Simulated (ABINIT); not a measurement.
# AlP (P6_3mc): a self-consistent loop beyond G0W0, cycle by cycle, part 3 of 3

Aim: iterate the self-energy on AlP (P6_3mc) and follow the gap from cycle to cycle.

ABINIT 10.8.3; LDA and many-body steps on it, plane waves. Known limits of the many-body steps: not at the basis limit; coarse k mesh.

So far. Step 11 (evGW, cycle 1): Against G0W0 in ABINIT (3×3×2 mesh, 83 bands, screening to 106.1 eV, Godby-Needs plasmon pole), the gap moves by +0.275 eV. Step 14 (evGW, cycle 2): Against the cycle before, the gap moves by +0.020 eV.

## 15. Screening, 3×3×2 mesh, 83 bands, screening to 106.1 eV

This step: RPA screening on LDA, plane waves, norm-conserving pseudopotentials.

Input file run.abi:

```
acell 3*1.0 Angstrom
rprim 
  3.863482788917 0.000000000021 0.000000000000
  -1.931741394477 3.345874242275 0.000000000000
  0.000000000000 0.000000000000 6.341443150000
ntypat 2
znucl 13 15
natom 4
typat 1 1 2 2
xred 
  0.333333333333 0.666666666667 0.000069000000
  0.666666666667 0.333333333333 0.500069000000
  0.333333333333 0.666666666667 0.374931000000
  0.666666666667 0.333333333333 0.874931000000
pp_dirpath "pseudos"
pseudos "Al.upf, P.upf"
ecut 18
ngkpt 3 3 2
nshiftk 1
shiftk 0 0 0
kptopt 1
chksymbreak 0
istwfk *1
occopt 1
irdwfk 1
optdriver 3
nband 83
ecuteps 3.9
inclvkb 2
awtr 1
symchi 1
gwcalctyp 10
mbpt_sciss 1.244 eV
nqptdm 1
qptdm 
  0 0 0
indata_prefix "in"
outdata_prefix "out"
tmpdata_prefix "tmp"
```

Run with:

```
OMP_NUM_THREADS=1 mpirun -n 4 abinit run.abi > log
```

Output:

```text
.Version 10.8.3 of ABINIT. v10.8.2 released Aug 2026.

 Symmetries : space group P6_3 m c (#186); Bravais hP (primitive hexag.)
[... echo of the input left out ...]
== DATASET  1 ==================================================================
-   mpi_nproc: 4, omp_nthreads: 1 (-1 if OMP is not activated)

--- !DatasetInfo
iteration_state: {dtset: 1, }
dimensions: {natom: 4, nkpt: 6, mband: 83, nsppol: 1, nspinor: 1, nspden: 1, mpw: 2040, }
cutoff_energies: {ecut:  18.0, pawecutdg:  -1.0, }
[...]
[... chi0 elements left out ...]
 For q-point:  0.000010 0.000020 0.000030
  dielectric constant =   9.5611
  dielectric constant without local fields =  10.7417

  Average fulfillment of the sum rule on Im[epsilon] for q-point    1 :     82.39  [%]
[... wings left out ...]
== END DATASET(S) ==============================================================
================================================================================

 -outvars: echo values of variables after computation  --------
           etotal      0.0000000000E+00
            nband          83
             nkpt           6
          spgroup         186
 [... the other variables as echoed above ...]

 Calculation completed.
```

The job ended after 2.9 s (4 MPI ranks of Arm Neoverse V2, shared host; peak memory 0.11 GiB; 11 s of CPU time).

This step gave:

- ε∞ with local fields, on this mesh, along the program's q direction: 9.561
- the same without local fields: 10.74
- plasma frequency: 16.41 eV
- plane waves in the screening matrix: 197

This screening uses the functional's bands under a rigid shift, the mean opening of the cycle before.

## 16. Screening, 3×3×2 mesh, 83 bands, screening to 106.1 eV

This step: RPA screening on LDA from quasiparticle energies, plane waves, norm-conserving pseudopotentials.

run.abi, as its differences from that of step 15:

```diff
@@ -31,7 +31,11 @@
 symchi 1
+irdqps 1
 gwcalctyp 10
-mbpt_sciss 1.244 eV
-nqptdm 1
+nqptdm 5
 qptdm 
-  0 0 0
+  0.3333333333 0.0000000000 0.0000000000
+  0.3333333333 0.3333333333 0.0000000000
+  0.0000000000 0.0000000000 0.5000000000
+  0.3333333333 0.0000000000 0.5000000000
+  0.3333333333 0.3333333333 0.5000000000
 indata_prefix "in"
```

Input file mrgscr.stdin:

```
2
merged
q0_SCR
out_SCR
1
```

Run with:

```
OMP_NUM_THREADS=1 mpirun -n 4 abinit run.abi > log; mrgscr < mrgscr.stdin
```

Output:

```text
.Version 10.8.3 of ABINIT. v10.8.2 released Aug 2026.

 Symmetries : space group P6_3 m c (#186); Bravais hP (primitive hexag.)
[... echo of the input left out ...]
== DATASET  1 ==================================================================
-   mpi_nproc: 4, omp_nthreads: 1 (-1 if OMP is not activated)

--- !DatasetInfo
iteration_state: {dtset: 1, }
dimensions: {natom: 4, nkpt: 6, mband: 83, nsppol: 1, nspinor: 1, nspden: 1, mpw: 2040, }
cutoff_energies: {ecut:  18.0, pawecutdg:  -1.0, }
[...]
q-point number  1        q = ( 0.333333, 0.000000, 0.000000) [r.l.u.]
--------------------------------------------------------------------------------
[... chi0 elements left out ...]
  Average fulfillment of the sum rule on Im[epsilon] for q-point    2 :     88.55  [%]

--------------------------------------------------------------------------------
  q-point number  2        q = ( 0.333333, 0.333333, 0.000000) [r.l.u.]
--------------------------------------------------------------------------------
[... chi0 elements left out ...]
  Average fulfillment of the sum rule on Im[epsilon] for q-point    3 :     84.79  [%]

 [... 3 further q-points ...]
```

Run time: 3.4 s. Hardware: 4 MPI ranks; peak memory 0.37 GiB; 13 s of CPU time.

Numbers from this step:

```yaml
plasma_frequency: 16.41 eV
plane_waves_in_the_screening_matrix: 197
```

This screening reads the quasiparticle levels of the cycle before.

## 17. evGW, cycle 3

This step: evGW on LDA, plane waves, norm-conserving pseudopotentials.

run.abi, as its differences from that of step 16:

```diff
@@ -25,12 +25,10 @@
 irdwfk 1
-optdriver 3
+optdriver 4
 nband 83
-ecuteps 3.9
-inclvkb 2
-awtr 1
-symchi 1
-irdqps 1
 gwcalctyp 10
-nqptdm 5
-qptdm 
+ecutsigx 18
+symsigma 1
+nkptgw 6
+kptgw 
+  0.0000000000 0.0000000000 0.0000000000
   0.3333333333 0.0000000000 0.0000000000
@@ -40,2 +38,13 @@
   0.3333333333 0.3333333333 0.5000000000
+bdgw 
+  1 22
+  1 22
+  1 22
+  1 22
+  1 22
+  1 22
+ecuteps 3.9
+irdscr 1
+ppmodel 1
+irdqps 1
 indata_prefix "in"
```

Run with:

```
OMP_NUM_THREADS=1 mpirun -n 4 abinit run.abi > log
```

Output:

```text
.Version 10.8.3 of ABINIT. v10.8.2 released Aug 2026.

 Symmetries : space group P6_3 m c (#186); Bravais hP (primitive hexag.)
[... echo of the input left out ...]
== DATASET  1 ==================================================================
-   mpi_nproc: 4, omp_nthreads: 1 (-1 if OMP is not activated)

--- !DatasetInfo
iteration_state: {dtset: 1, }
dimensions: {natom: 4, nkpt: 6, mband: 83, nsppol: 1, nspinor: 1, nspden: 1, mpw: 2040, }
cutoff_energies: {ecut:  18.0, pawecutdg:  -1.0, }
[...]
.  kptgw no:  4; Maximum DeltaE = (  -0.054  -0.013) for band index:  1
.  kptgw no:  5; Maximum DeltaE = (  -0.005   0.009) for band index:  1
.  kptgw no:  6; Maximum DeltaE = (  -0.012  -0.003) for band index:  1

== END DATASET(S) ==============================================================
================================================================================

 -outvars: echo values of variables after computation  --------
           etotal      0.0000000000E+00
            nband          83
             nkpt           6
          spgroup         186
 [... the other variables as echoed above ...]

 Calculation completed.
```

Elapsed: 40 s, on 4 MPI ranks; peak memory 0.67 GiB; 2.7 min of CPU time.

Numbers from this step:

- quasiparticle gap on the mesh: 3.185 eV
- gap of the density functional on the mesh: 2.102 eV
- k of the valence top: 0, 0, 0
- k of the conduction bottom: 0.3333, 0.3333, 0
- least direct quasiparticle gap on the computed points: 3.485 eV

Against the cycle before, the gap moves by +0.000 eV.

## 18. Side by side

Times are wall times on 4 MPI ranks of Arm Neoverse V2, shared host, good to a factor of about two. A run's time includes the screening step that it read.

```
           run   mesh  bands  screening cutoff (eV)  DFT gap (eV)  gap on the mesh (eV)  direct (eV)  ε∞ used   time
          G0W0  3×3×2     83                  106.1         2.102                 2.890        3.169    11.87  8.7 s
evGW0, cycle 1  3×3×2     83                  106.1         2.102                 3.106        3.428    11.87   45 s
evGW0, cycle 2  3×3×2     83                  106.1         2.102                 3.000        3.289    11.87   45 s
evGW0, cycle 3  3×3×2     83                  106.1         2.102                 3.014        3.308    11.87   45 s
evGW0, cycle 4  3×3×2     83                  106.1         2.102                 3.011        3.305    11.87   45 s
 evGW, cycle 1  3×3×2     83                  106.1         2.102                 3.165        3.466     9.85   47 s
 evGW, cycle 2  3×3×2     83                  106.1         2.102                 3.185        3.484     9.59   47 s
 evGW, cycle 3  3×3×2     83                  106.1         2.102                 3.185        3.485     9.56   47 s
```

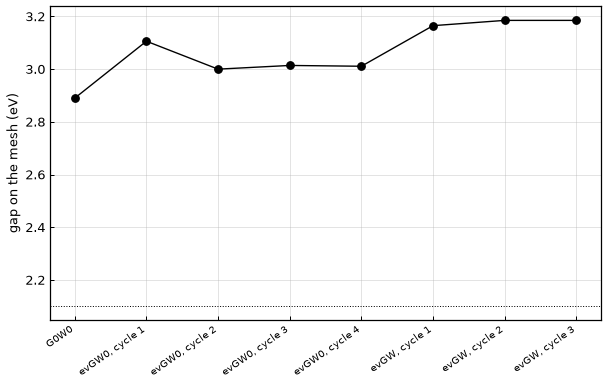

The gap through the cycles; the dotted line is the starting gap.

## 19. Results

```json
{
 "G0W0": "2.890 eV",
 "evGW0, cycle 1": "3.106 eV",
 "evGW0, cycle 2": "3.000 eV",
 "evGW0, cycle 3": "3.014 eV",
 "evGW0, cycle 4": "3.011 eV",
 "evGW, cycle 1": "3.165 eV",
 "evGW, cycle 2": "3.185 eV",
 "evGW, cycle 3": "3.185 eV",
 "known limits": "not at the basis limit; coarse k mesh"
}
```

Only the bands that the input lists are updated; the others, empty or deep, keep the functional's energies or take a rigid shift. The evGW loop starts from the last levels of evGW0, so its cycles and time come on top of those. evGW0 ends at 3.01 eV, +0.12 eV from G0W0, after 4 cycles that took 2.7 min beside the first screening; the last moved the gap by 0.003 eV. evGW ends at 3.18 eV, +0.29 eV from G0W0, after 3 cycles that took 2.3 min beside the first screening; the last moved the gap by 0.000 eV. The first cycle of evGW0 takes the full correction, without the factor Z, so it overshoots the one-shot value. Bands and cutoff are finite, so the gap is not at the basis limit. The miss can reach some tenths of an eV and take either sign; the mesh is an error of its own. A denser mesh or path gives a starting gap of 1.81 eV: the GW mesh misses a band edge, so its gaps are not the fundamental one. The 3×3×2 mesh is coarse for this cell, which bears on the long-range parts of exchange and screening. In the updated screening the q = 0 part is built from Kohn-Sham bands under a rigid shift, the other q from the quasiparticle levels.

[Paths, hosts, dates, memory and timing lines, banners, echoed tables and standing remarks are left out of the program output.]

[Logs are printed without paths, hosts, clocks, repeated set-up lines and the standing remarks that a program may print on its own settings, such as how far it seeks lower states.]

[Runs of the session that timed out or met a known fault of the program may be left out.]

[Hosts, paths, dates, database ids (printed as entryN), source tags and the programs' standing remarks are cut or masked in the printed files.]

[G0W0 gaps are taken among the corrected bands and points alone; a level outside them can change the order at an edge.]

[Where the unnamed code stands beside ABINIT at settings called matched, ABINIT's density can come from a denser mesh and the files from another edition; pairs whose starting gaps differed by over 0.03 eV were left out, so agreement reads better than it is.]
